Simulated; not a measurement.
# MoS2: the cost of one run

Method: DFT PBEsol+D3(BJ), scalar-relativistic, plane waves, PAW.

The COD entry's cell or inner coordinates are ideal or old and differ from later refinements, so a difference from it is no clean test against experiment.

3 further runs of the same task are left out: 3 set aside as unsound or not needed. Runs told in other sessions of the task aren't counted.

## 1. Starting point

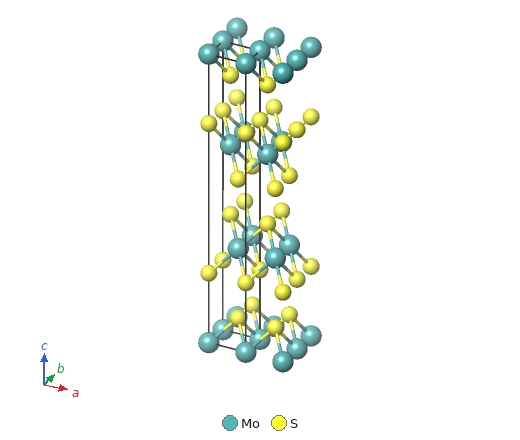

Start, viewed slightly off an axis; molybdenum teal, sulfur yellow. 2×2×1 cells are drawn. Atoms on the faces are drawn again on the opposite ones. The cell drawn here is the conventional one.

Structure file:

```
CELL_PARAMETERS angstrom
1.53990 0.88906 5.79705
-1.53990 0.88906 5.79705
0.00000 -1.77813 5.79705
ATOMIC_POSITIONS crystal
Mo 0.00000 0.00000 0.00000
S 0.75923 0.75923 0.75923
S 0.24077 0.24077 0.24077
```

It is the result of an earlier relaxation at this level (volume 15.87 Å³/atom; gap on the mesh: none (metal)).

## 2. Setting up the map

The energy is mapped over a normal mode and a strain (zone-centre modes of the cell shown) (x along [1 0 0], y along [1 2 0], z along [0 0 1] of the conventional cell).

- amplitude of mode 7 (273 cm⁻¹), largest displacement in the unstrained cell: 5 values from −0.131 to 0.131 Å
- normal strain along y: 5 values from −7.0 to 7.0 %

Nothing else is relaxed (the pattern is fixed in fractional coordinates). Energies count from the relaxed high-symmetry cell. Points are written as (first, second).

The modes come from a phonon run on the reference cell, made beforehand.

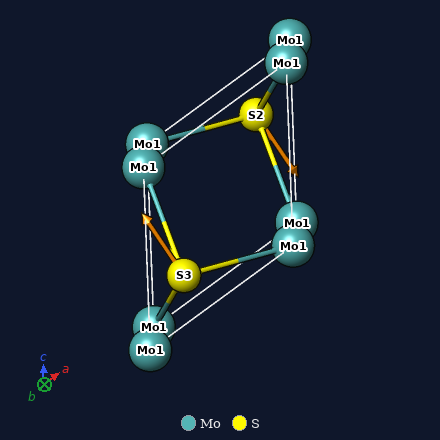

The reference structure; orange arrows give the pattern of the mode.

Displacement patterns for an amplitude of 1 (Å):

```
atom     x1      y1     z1
 Mo1  0.000   0.000  0.000
  S2  0.000   1.000  0.000
  S3  0.000  -1.000  0.000
```

## 3. Grid point (0.000 Å, 7.0 %)

The input, input.yaml:

```yaml
crystal:
  lattice:
    - [1.5399048573, 0.9512989978, 5.7970502989]
    - [-1.5399048573, 0.9512989978, 5.7970502989]
    - [0.0, -1.9025979955, 5.7970502989]
  atoms:
    - { symbol: Mo, position: [0.0, 0.0, 0.0] }
    - { symbol: S, position: [0.7592277683, 0.7592277683, 0.7592277683] }
    - { symbol: S, position: [0.2407722317, 0.2407722317, 0.2407722317] }
basis:
  ecutwfc: 420
kpoints:
  mp_grid: { grid: [15, 15, 15] }
hamiltonian:
  xc: pbesol
  pseudopotentials: { kind: paw, paw: { folder: soft_1 } }
  dispersion: d3bj
scf:
  occupations: { method: gaussian, width: 0.15 }
output:
  forces: true
  stress: true
  eigenvalues: true
  write_density: true
  write_potential: true
  elf: true
  volumetric_format: npy
```

Command:

```sh
dft run input.yaml --threads 2 --pin off --max-ram 4096MiB --backend cpu --events-out ev --progress --plain --runs-dir out
```

**Question.** How long does this run take on 2 threads of Arm Neoverse N1, shared host, and how much memory does it need?

About 52 s, with a peak of 0.8 GiB.
